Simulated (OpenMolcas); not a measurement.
## Multiconfigurational calculation for Co⁴⁺

System: Co⁴⁺, among 6 point charges of −1.5 e at 2.09 Å, octahedron (Oh), whose field is part of the energies.
Method: state-averaged SS-CASPT2, IPEA shift 0.25, imaginary shift 0.1 hartree, closed shells 3s 3p correlated, active space 5 electrons in the shell 3d, basis ANO-RCC-VTZP, DKH2 scalar Hamiltonian, spin-orbit coupling by RASSI with atomic mean-field integrals (OpenMolcas).

**Key numbers**

- outcome: converged
- energy of the lowest spin-free term: −1397.49040 hartree
- energy of the lowest spin-orbit level: −1397.49066 hartree
- CASPT2 correlation energy: −0.3339 hartree
- largest spread among components of a term: 195.3 cm⁻¹
- lowest reference weight: 0.955
- hardware: 1 thread of Intel Xeon (Granite Rapids), 128 GiB of memory available, shared host
- wall time: 8.5 s

**Remarks**

The components of ²T2, which symmetry makes degenerate, are split by 195 cm⁻¹ in CASPT2, and those of 3 more by over 50 cm⁻¹. This is an artefact; the levels of such states rest on averages and are uncertain by about as much. Caveats: point charges lack covalency, field too small at true ligand charges; small active space favours high spin, ground spin may be wrong.

**Input file**
```
&GATEWAY
Coord
1

Co 0.0 0.0 0.0
Basis=ANO-RCC-VTZP
Group=XYZ
NoMove
AngMom=0.0 0.0 0.0
AMFI
XField
3 Angstrom 0
2.090000 0.000000 0.000000 -1.500000
0.000000 2.090000 0.000000 -1.500000
0.000000 0.000000 2.090000 -1.500000
&SEWARD
&RASSCF
FileOrb=start.orb
Symmetry=1
Spin=6
nActEl=5 0 0
Inactive=3 6
Ras2=5 0
CIRoot=1 1 1
SDav=1
CIMx=300
Iter=120 100
PrWF=0.3
OrbListing=Nothing
MaxOrb=0
>>> COPY $Project.JobIph JOB001
&RASSCF
FileOrb=start.orb
Symmetry=1
Spin=4
nActEl=5 0 0
Inactive=3 6
Ras2=5 0
CIRoot=24 24 1
SDav=24
CIMx=300
Iter=120 100
PrWF=0.3
OrbListing=Nothing
MaxOrb=0
>>> COPY $Project.JobIph JOB002
&RASSCF
FileOrb=start.orb
Symmetry=1
Spin=2
nActEl=5 0 0
Inactive=3 6
Ras2=5 0
CIRoot=75 75 1
SDav=75
CIMx=300
Iter=120 100
PrWF=0.3
OrbListing=Nothing
MaxOrb=0
>>> COPY $Project.JobIph JOB003
&RASSI
NrOfJobIphs=3 1 24 75
1
1 2 3 4 5 6 7 8 9 10 11 12 13 14 15 16 17 18 19 20 21 22 23 24
1 2 3 4 5 6 7 8 9 10 11 12 13 14 15 16 17 18 19 20 21 22 23 24 25 26 27
28 29 30 31 32 33 34 35 36 37 38 39 40 41 42 43 44 45 46 47 48 49 50 51
52 53 54 55 56 57 58 59 60 61 62 63 64 65 66 67 68 69 70 71 72 73 74 75
IphNames
JOB001
JOB002
JOB003
EJob
SpinOrbit
DIPRint=1.0
SOCoupling=1000.0
Subsets=2
Property=9
'ANGMOM' 1 'ANGMOM' 2 'ANGMOM' 3 'MLTPL  1' 1 'MLTPL  1' 2 'MLTPL  1' 3
'AMFI' 1 'AMFI' 2 'AMFI' 3
SOProperty=3
'ANGMOM' 1 'ANGMOM' 2 'ANGMOM' 3
>>> COPY JOB001 $Project.JobIph
&CASPT2
Multistate=1 1
Frozen=2 3
IPEA=0.25
Imaginary=0.1
MaxIter=60
WThr=0.0 0.3 0.05
PrWF=0.5
NoMix
>>> COPY JOB002 $Project.JobIph
&CASPT2
Multistate=24 1 2 3 4 5 6 7 8 9 10 11 12 13 14 15 16 17 18 19 20 21 22
23 24
NoMult
Frozen=2 3
IPEA=0.25
Imaginary=0.1
MaxIter=60
WThr=0.0 0.3 0.05
PrWF=0.5
NoMix
>>> COPY JOB003 $Project.JobIph
&CASPT2
Multistate=75 1 2 3 4 5 6 7 8 9 10 11 12 13 14 15 16 17 18 19 20 21 22
23 24 25 26 27 28 29 30 31 32 33 34 35 36 37 38 39 40 41 42 43 44 45 46
47 48 49 50 51 52 53 54 55 56 57 58 59 60 61 62 63 64 65 66 67 68 69 70
71 72 73 74 75
NoMult
Frozen=2 3
IPEA=0.25
Imaginary=0.1
MaxIter=60
WThr=0.0 0.3 0.05
PrWF=0.5
NoMix
```

The file start.orb holds starting orbitals from an earlier step. A driver script formed the levels outside the program, from RASSI's spin-orbit matrix and the CASPT2 energies (for multi-state variants, the effective Hamiltonian), averaged over the components of each term or state. The log and the time are those of the CASPT2 step.

Launched with:
```bash
OMP_NUM_THREADS=1 MOLCAS_MEM=1689 MOLCAS_PROJECT=a pymolcas a.inp > a.log  # once for each step of the input, in one work folder
```

**Log (extracts)**
```
--- CASPT2 ---
Orbital specifications:
      -----------------------

      Symmetry species                           1   2
                                                ag  au
      Frozen orbitals                            2   3
      Inactive orbitals                          1   3
      Active orbitals                            5   0
      Secondary orbitals                        22  23
      Deleted orbitals                           0   0
      Number of basis functions                 30  29
Type of calculation                        SS-CASPT2
      Fock operator                              state-specific
      IPEA shift                                 0.25
      Real shift                                 0.00
      Imaginary shift                            0.10
      The input orbitals will be transformed to quasi-canonical
Reference energy:       -1397.1564479760
      E2 (Non-variational):      -0.3339027652
      Shift correction:          -0.0000462337
      E2 (Variational):          -0.3339489988
      Total energy:           -1397.4903969749
      Residual norm:              0.0000009158
      Reference weight:           0.96618
      Contributions to the CASPT2 correlation energy
      Active & Virtual Only:         -0.0591994802
      One Inactive Excited:          -0.1767424275
      Two Inactive Excited:          -0.0979608574
::    CASPT2 Root  1     Total energy:  -1397.49039697
--- CASPT2 ---
Orbital specifications:
      -----------------------

      Symmetry species                           1   2
                                                ag  au
      Frozen orbitals                            2   3
      Inactive orbitals                          1   3
      Active orbitals                            5   0
      Secondary orbitals                        22  23
      Deleted orbitals                           0   0
      Number of basis functions                 30  29
Type of calculation                        SS-CASPT2
      Fock operator                              state-specific
      IPEA shift                                 0.25
      Real shift                                 0.00
      Imaginary shift                            0.10
      The input orbitals will be transformed to quasi-canonical
Reference energy:       -1396.9636430148
      E2 (Non-variational):      -0.3496655959
      Shift correction:          -0.0000529256
      E2 (Variational):          -0.3497185215
      Total energy:           -1397.3133615363
      Residual norm:              0.0000003824
      Reference weight:           0.96365
      Contributions to the CASPT2 correlation energy
      Active & Virtual Only:         -0.0668079439
      One Inactive Excited:          -0.1855641486
      Two Inactive Excited:          -0.0972935034
Reference energy:       -1396.9636430148
      E2 (Non-variational):      -0.3496705195
      Shift correction:          -0.0000529153
      E2 (Variational):          -0.3497234347
      Total energy:           -1397.3133664496
      Residual norm:              0.0000003818
      Reference weight:           0.96364
      Contributions to the CASPT2 correlation energy
      Active & Virtual Only:         -0.0668107087
      One Inactive Excited:          -0.1855541258
      Two Inactive Excited:          -0.0973056850
::    CASPT2 Root  1     Total energy:  -1397.31336154
::    CASPT2 Root  2     Total energy:  -1397.31336645
::    CASPT2 Root  3     Total energy:  -1397.31336065
::    CASPT2 Root  4     Total energy:  -1397.31289432
::    CASPT2 Root  5     Total energy:  -1397.31290087
::    CASPT2 Root  6     Total energy:  -1397.31295131
::    CASPT2 Root  7     Total energy:  -1397.31246976
::    CASPT2 Root  8     Total energy:  -1397.31241788
::    CASPT2 Root  9     Total energy:  -1397.31173116
::    CASPT2 Root 10     Total energy:  -1397.29029089
::    CASPT2 Root 11     Total energy:  -1397.29028885
::    CASPT2 Root 12     Total energy:  -1397.29011845
::    CASPT2 Root 13     Total energy:  -1397.27782372
::    CASPT2 Root 14     Total energy:  -1397.27787998
::    CASPT2 Root 15     Total energy:  -1397.27780744
::    CASPT2 Root 16     Total energy:  -1397.27698747
::    CASPT2 Root 17     Total energy:  -1397.27701521
::    CASPT2 Root 18     Total energy:  -1397.19940607
::    CASPT2 Root 19     Total energy:  -1397.19978830
::    CASPT2 Root 20     Total energy:  -1397.19978611
::    CASPT2 Root 21     Total energy:  -1397.19783801
::    CASPT2 Root 22     Total energy:  -1397.19789645
::    CASPT2 Root 23     Total energy:  -1397.19800633
::    CASPT2 Root 24     Total energy:  -1397.19789515
--- CASPT2 ---
Orbital specifications:
      -----------------------

      Symmetry species                           1   2
                                                ag  au
      Frozen orbitals                            2   3
      Inactive orbitals                          1   3
      Active orbitals                            5   0
      Secondary orbitals                        22  23
      Deleted orbitals                           0   0
      Number of basis functions                 30  29
Type of calculation                        SS-CASPT2
      Fock operator                              state-specific
      IPEA shift                                 0.25
      Real shift                                 0.00
      Imaginary shift                            0.10
      The input orbitals will be transformed to quasi-canonical
Reference energy:       -1396.8816016324
      E2 (Non-variational):      -0.3496696908
      Shift correction:          -0.0000510904
      E2 (Variational):          -0.3497207812
      Total energy:           -1397.2313224136
      Residual norm:              0.0000001764
      Reference weight:           0.96411
      Contributions to the CASPT2 correlation energy
      Active & Virtual Only:         -0.0651100091
      One Inactive Excited:          -0.1951057090
      Two Inactive Excited:          -0.0894539726
Reference energy:       -1396.8816016324
      E2 (Non-variational):      -0.3496299249
      Shift correction:          -0.0000510420
      E2 (Variational):          -0.3496809670
      Total energy:           -1397.2312825993
      Residual norm:              0.0000001776
      Reference weight:           0.96412
      Contributions to the CASPT2 correlation energy
      Active & Virtual Only:         -0.0650973644
      One Inactive Excited:          -0.1950756182
      Two Inactive Excited:          -0.0894569424
::    CASPT2 Root  1     Total energy:  -1397.23132241
::    CASPT2 Root  2     Total energy:  -1397.23128260
::    CASPT2 Root  3     Total energy:  -1397.23132288
::    CASPT2 Root  4     Total energy:  -1397.23115042
::    CASPT2 Root  5     Total energy:  -1397.23195805
::    CASPT2 Root  6     Total energy:  -1397.23106836
::    CASPT2 Root  7     Total energy:  -1397.23107029
::    CASPT2 Root  8     Total energy:  -1397.23103135
::    CASPT2 Root  9     Total energy:  -1397.23119852
::    CASPT2 Root 10     Total energy:  -1397.23121086
::    CASPT2 Root 11     Total energy:  -1397.23083457
::    CASPT2 Root 12     Total energy:  -1397.23068976
::    CASPT2 Root 13     Total energy:  -1397.23004699
::    CASPT2 Root 14     Total energy:  -1397.21208206
::    CASPT2 Root 15     Total energy:  -1397.21174299
::    CASPT2 Root 16     Total energy:  -1397.21172556
::    CASPT2 Root 17     Total energy:  -1397.21184762
::    CASPT2 Root 18     Total energy:  -1397.21176805
::    CASPT2 Root 19     Total energy:  -1397.20394761
::    CASPT2 Root 20     Total energy:  -1397.20374281
::    CASPT2 Root 21     Total energy:  -1397.20395325
::    CASPT2 Root 22     Total energy:  -1397.20295835
::    CASPT2 Root 23     Total energy:  -1397.19946366
::    CASPT2 Root 24     Total energy:  -1397.19946240
::    CASPT2 Root 25     Total energy:  -1397.19950693
::    CASPT2 Root 26     Total energy:  -1397.17809581
::    CASPT2 Root 27     Total energy:  -1397.17807252
::    CASPT2 Root 28     Total energy:  -1397.17820018
::    CASPT2 Root 29     Total energy:  -1397.17749515
::    CASPT2 Root 30     Total energy:  -1397.17747274
```

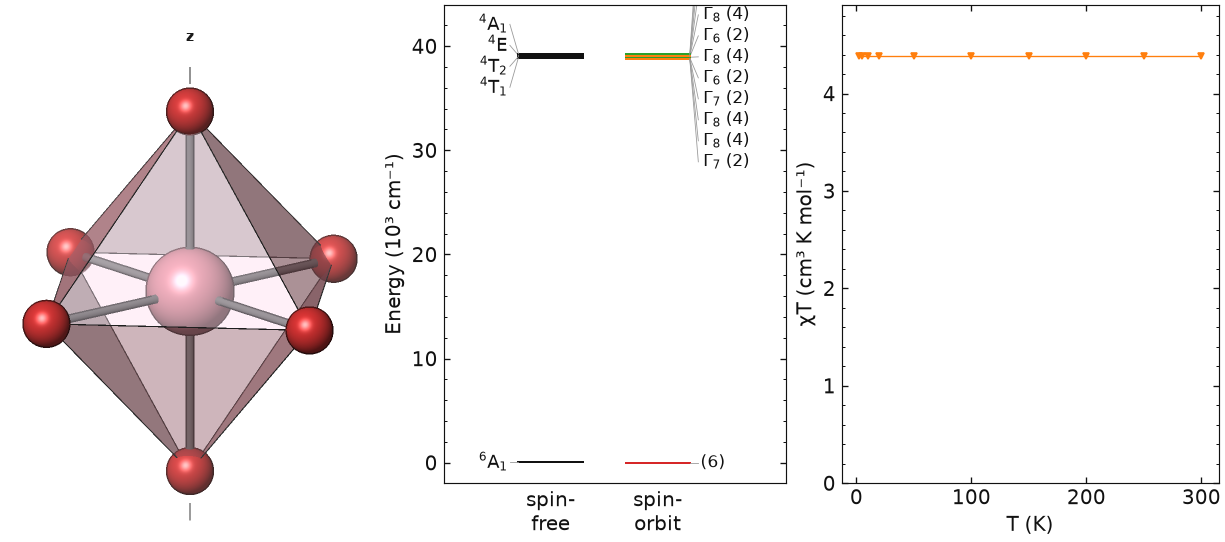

Figure 1. Co⁴⁺ (3d⁵) among 6 point charges of −1.5 e at 2.09 Å, arranged as: octahedron (Oh), with its levels and susceptibility. Labels give the representation in O, Td, D4 or D3 as the site allows (double group for half-integer spin) where it could be assigned and, in brackets, the degeneracy; spin-free states, where drawn, share the zero of the spin-orbit levels. Powder susceptibility by Van Vleck's formula. The ground level is 6-fold degenerate, 100 % from states of spin multiplicity 6. The next level lies at 38,800 cm⁻¹ (Γ₇). The lowest spin-free state is ⁶A₁, from the free-ion S term. χT is 4.38 cm³ K mol⁻¹ at 2 K and 4.38 at 300 K, an effective moment of 5.92 μB.
